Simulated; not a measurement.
ZrSnF$_{6}$: field-gradient calculation (part 1 of 2)

The run: field-gradient calculation of ZrSnF$_{6}$ (P1, 16 atoms in the cell). Method and program: DFT, PBE, plane-wave PAW, default files, scalar-relativistic, no spin polarisation.

It belongs to a series of runs on one base structure; here: atom 12 (F) moved by 0.05 A. Figures and captions count atoms from 1; the log counts them from 0 in places.

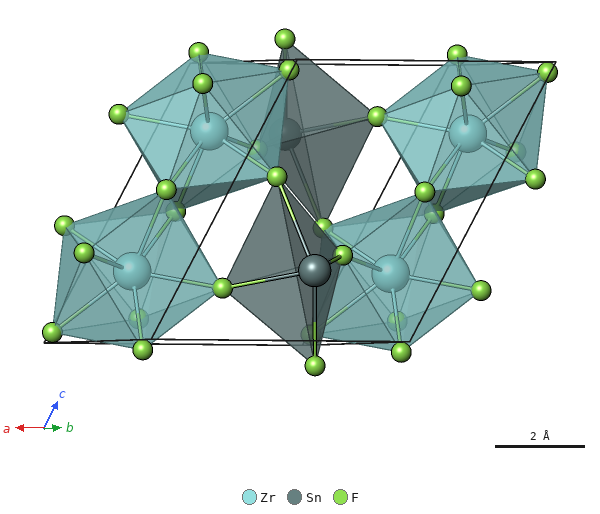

*The input geometry (polyhedral view of the cell of the calculation, seen at an oblique angle; polyhedra are completed across the faces of the cell).*

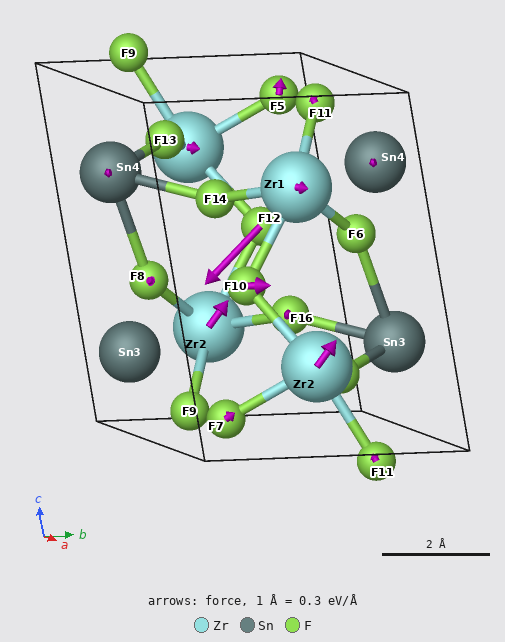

*Forces on the atoms as pink arrows (ball-and-stick view of the cell of the calculation, seen slightly off an axis; atoms are numbered from 1 in the order of the input); the smallest are left out.*

The largest act on F12 (0.46 eV/Å); Zr2 (0.19 eV/Å); F10 (0.15 eV/Å). The geometry is not a stationary point of this energy.

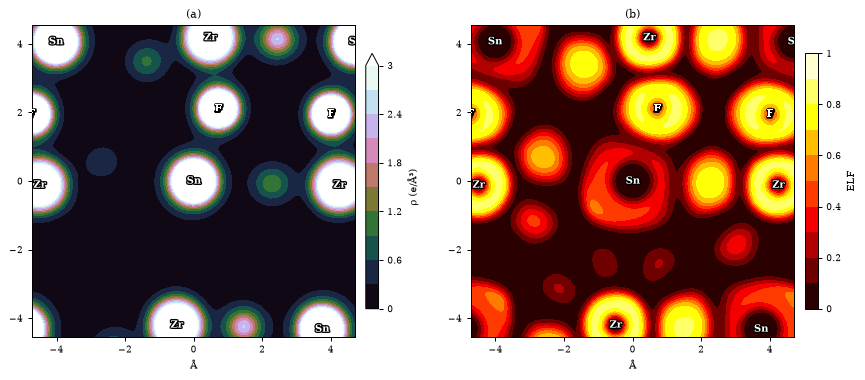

*(a) valence electron density; (b) ELF on the (111) plane of the conventional cell.*

Atoms in the plane: Zr, Sn and F. Zr–F (2.09 Å): ρ is about 0.62 e/Å³ halfway; the ELF peaks at about 0.80 in the valence shell of F, 0.6 Å from its nucleus, and drops to about 0.15 between the two atoms. Sn–F (2.23 Å): ρ is about 0.4 e/Å³ halfway; the ELF is about 0.15 at the midpoint. Away from the nuclei the density in this plane falls to 0.01 e/Å³ at its lowest. The strong features right at Zr lie inside the PAW spheres (semicore, d or f shells) and say nothing about bonding. Core electrons are frozen (PAW), so the fields are smoothed inside the atomic spheres.

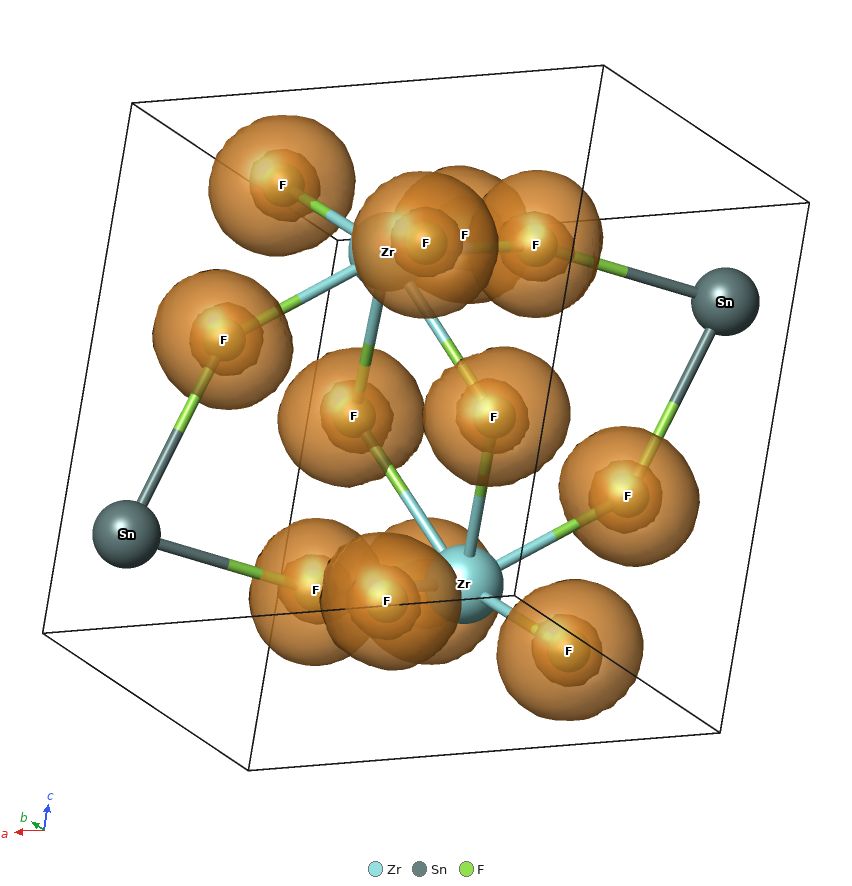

*Isosurface of the electron localisation function at 0.75 (orange), seen at an oblique angle. Only the valence region is drawn (cores and ρ < 0.01 e/Å³ removed). Sticks mark near contacts. The outline is the cell set on symmetry axes.*

Profiles from the grid: Zr–F (2.06 Å): the ELF peaks at about 0.80 in the valence shell of F, 0.6 Å from its nucleus, and drops to about 0.20 between the two atoms. Sn–F (2.23 Å): the ELF is about 0.15 at the midpoint.

The input that produced these results follows, with the program's output.

Input file
```yaml
crystal:
  lattice:
    - [6.6119, 0.0, 0.0]
    - [0.0, 5.2503, 0.0]
    - [-3.74101, 0.0, 6.37641]
  atoms:
    - { symbol: Zr, position: [0.0, 0.5187138894, 0.75] }
    - { symbol: Zr, position: [0.0, 0.4812861106, 0.25] }
    - { symbol: Sn, position: [0.5, 0.9783211813, 0.25] }
    - { symbol: Sn, position: [0.5, 0.0216788187, 0.75] }
    - { symbol: F, position: [0.2363576286, 0.8035934104, 0.914401258] }
    - { symbol: F, position: [0.7636423714, 0.8035934104, 0.585598742] }
    - { symbol: F, position: [0.7636423714, 0.1964065896, 0.085598742] }
    - { symbol: F, position: [0.2363576286, 0.1964065896, 0.414401258] }
    - { symbol: F, position: [0.1154674418, 0.3126076056, 0.0327163116] }
    - { symbol: F, position: [0.8845325582, 0.3126076056, 0.4672836884] }
    - { symbol: F, position: [0.8845325582, 0.6873923944, 0.9672836884] }
    - { symbol: F, position: [0.1191617305, 0.6945348434, 0.5378289063] }
    - { symbol: F, position: [0.3019374339, 0.3215315911, 0.8104247658] }
    - { symbol: F, position: [0.6980625661, 0.3215315911, 0.6895752342] }
    - { symbol: F, position: [0.6980625661, 0.6784684089, 0.1895752342] }
    - { symbol: F, position: [0.3019374339, 0.6784684089, 0.3104247658] }
kpoints:
  mp_grid: { grid: [4, 4, 4] }
scf:
  occupations: { method: fermi_dirac, width: 0.02 }
hamiltonian:
  xc: pbe
  pseudopotentials: { kind: paw }
output:
  forces: true
  stress: true
  populations: true
  efg:
    quadrupole_moments_barn: { Zr: -0.176, Sn: -0.132 }
    contact_densities: true
  write_density: true
  write_potential: true
  elf: true
  volumetric_format: npy
```

Run as:
```bash
dft run input.yaml --threads 1 --pin off --max-ram 3072MiB --backend cpu --events-out ev --progress --plain --runs-dir out
```

What the program printed
```
Zr, Sn: output.efg is read without spin–orbit coupling, which moves field gradients at and beside such atoms by some per cent and up to a factor of two; PAW files take it under magnetization.noncollinear and magnetization.spin_orbit
Engine: dft, x86_64-unknown-linux-gnu
Pseudopotentials: kind: paw
Pseudopotential: Zr, paw, valence charge 12, recommended cutoff 420 eV (normal), Zr.paw
Pseudopotential: Sn, paw, valence charge 14, recommended cutoff 420 eV (normal), Sn.paw
Pseudopotential: F, paw, valence charge 7, recommended cutoff 420 eV (normal), F.paw
Functional definition: PBE
  parameter kappa = 0.804
  parameter beta = 0.06672455060314922
  exchange = pbe_x(kappa = kappa, mu = beta*pi^2/3)
  correlation = pbe_c(beta = beta)
Crystal: 16 atoms, lattice volume = 221.354 Å³
Basis set: ecut = 420 eV, 4307 PW (Γ), exchange–correlation on 90×72×100 points (8 copies of the dense FFT grid, shifted against one another)
Bands: 84, of which v1, the nominal top of the filled ones, is band 68 counted from 1 (67 counted from 0)
Symmetry: 1 space group operations
Space group: P1 (ITA 1), of the structure as read, at distance tolerance 6.0e-5 Å
k-points: 36 of 64 (time reversal used)
Non-local potential: Zr, projectors of the file, l = 0: 3, l = 1: 2, l = 2: 2, l = 3: 2
Non-local potential: Sn, projectors of the file, l = 0: 2, l = 1: 2, l = 2: 2, l = 3: 2
Non-local potential: F, projectors of the file, l = 0: 2, l = 1: 2, l = 2: 1
PAW form: soft (Blöchl's): semilocal exchange-correlation on the pseudo side does not see the compensation charge
PAW one-centre angular grid: Zr, 590 points (default); XC on 64 Gauss nodes
PAW one-centre angular grid: Sn, 590 points (default); XC on 64 Gauss nodes
PAW one-centre angular grid: F, 110 points (default); XC on 64 Gauss nodes
Initial density: superposition of atomic densities (neutral atoms: chi_scale 0, normalization atom), corrected by the library's trained network
Initial wavefunctions: pseudopotential atomic-orbital guess
Functional: x = pbe(κ = 0.804, μ = 0.2195149727645171), c = pbe(β = 0.06672455060314922)
SCF iter   1: F=—  HF=-30133.923906 eV  |F-HF|=—  |Δ(HF+E_count)|=         —  Δρ=1.80e-3  dr2=2.58e-3  ethr=1.77e-3  ⟨swp⟩=6.0  Hψ=11536  notcnv=0  defer=9
preconditioner: auto → Resta (q_TF=auto, 2.516 Å⁻¹)  ε∞=3.7  [insulator: Δε(μ)=4.014 eV  Ē_g=17.380 eV  σ=0.020 eV  W_gap=1.00  n_scr=58 (ndim 8)  ℏωp=28.7 eV  f_vac=0.116  D(μ)=0.00/eV (n_scr^D=0)  ε∞_Penn≈3.7]
SCF iter   2: F=—  HF=-30133.925827 eV  |F-HF|=—  |Δ(HF+E_count)|=   1.92e-3  Δρ=9.69e-4  dr2=6.23e-4  ethr=1.90e-6  ⟨swp⟩=2.6  Hψ=6152  notcnv=0  defer=229
SCF iter   3: F=—  HF=-30133.926569 eV  |F-HF|=—  |Δ(HF+E_count)|=   7.42e-4  Δρ=3.28e-4  dr2=1.41e-4  ethr=4.58e-7  ⟨swp⟩=2.0  Hψ=5260  notcnv=0  defer=229
SCF iter   4: F=—  HF=-30133.926589 eV  |F-HF|=—  |Δ(HF+E_count)|=   2.01e-5  Δρ=7.17e-5  dr2=8.84e-6  ethr=1.04e-7  ⟨swp⟩=2.0  Hψ=4816  notcnv=0  defer=229
SCF iter   5: F=—  HF=-30133.926651 eV  |F-HF|=—  |Δ(HF+E_count)|=   6.19e-5  Δρ=2.16e-5  dr2=1.31e-6  ethr=6.50e-9  ⟨swp⟩=2.0  Hψ=4058  notcnv=0  defer=229
SCF iter   6: F=—  HF=-30133.926652 eV  |F-HF|=—  |Δ(HF+E_count)|=   9.73e-7  Δρ=1.12e-5  dr2=2.14e-7  ethr=9.66e-10  ⟨swp⟩=2.0  Hψ=4058  notcnv=0  defer=229
SCF iter   7: F=-30133.926652 eV  HF=-30133.926652 eV  |F-HF|=1.17e-8  |Δ(HF+E_count)|=   6.46e-8  Δρ=6.40e-6  dr2=5.87e-8  ethr=7.35e-11  ⟨swp⟩=13.4  Hψ=22507  notcnv=0
SCF 1 converged in 7 iterations: F = -30133.926652 eV  dr2 = 5.87e-8
  greatest PAW one-centre occupation: 0.995 electrons in one spin orbital (limit 2), on the Zr atom at site 0 (counted from 0), in its partial waves of l = 0
SCF converged after 7 iterations
Free energy (F): -30133.926652 eV
Harris-Foulkes:  -30133.926652 eV  (|F-HF|=1.17e-8)
Internal energy: -30133.926652 eV  (E = F + TS)
E sigma→0 (E₀):  -30133.926652 eV
Fermi energy:    7.349521 eV
--- Per-component energies (eV) ---
  E_band       = -960.947209
  E_kinetic    = 3512.176554
  E_local      = -10574.319956  (includes V_loc(G=0)·N_el)
  E_nonlocal   = 963.455510
  E_hartree    = 4291.761115
  E_xc         = -2050.360615
  E_vxc        = -1805.128881  (∫ρ·V_xc dr)
  E_paw        = -16572.136959  (= ΣΔE_a)
  E_vpaw       = -1640.688562  (= ΣTr[D̂ρ^β])
  E_aug_tail   = 0.024864  (compensation charges beyond the density's cutoff)
  E_ewald      = -9704.527165
  E_smearing   = -0.000000  (= −TS)
  E_closure    = -0.000000  (closes the sum)
  Σ components = -30133.926652   (vs F -30133.926652, Δ=0.00e0)
--- Forces (eV/Å), atoms counted from 1 ---
  atom   1  Zr     0.05524801     0.05583337    -0.00609736
  atom   2  Zr    -0.00489750     0.11877946     0.14928588
  atom   3  Sn    -0.00629590    -0.00777832    -0.00872858
  atom   4  Sn    -0.02518451    -0.03031021    -0.01269844
  atom   5  F     -0.01825142     0.01800710     0.09406800
  atom   6  F     -0.02418708    -0.00035945    -0.01592105
  atom   7  F      0.03151819     0.04399253     0.03935163
  atom   8  F     -0.01860856     0.04191870    -0.01638209
  atom   9  F     -0.01753749     0.00148936     0.02152413
  atom  10  F      0.08899298     0.11827060     0.00802784
  atom  11  F     -0.01241537    -0.01935014     0.04482032
  atom  12  F     -0.05517776    -0.31437649    -0.32919686
  atom  13  F     -0.00448681    -0.00393574    -0.00562557
  atom  14  F      0.01240109     0.01713175    -0.00732795
  atom  15  F      0.04171043    -0.01756950     0.03932435
  atom  16  F     -0.04282929    -0.02174441     0.00557832
  max |Σ_I F_I| component: 2.57e-6 eV/Å
--- Stress (GPa, compression-positive) ---
        2.152446      -0.154000      -0.264748
       -0.154000       1.638213      -0.139040
       -0.264748      -0.139040       2.605956
  P = ⅓ Tr σ = 2.1322 GPa (21.322 kbar)
```

The run behind this (16 atoms in its input) needed 36 s of wall time on one thread of AMD EPYC 9R45 (Zen 5), with a peak memory of 0.77 GiB. The host was shared, and the program was a development build.
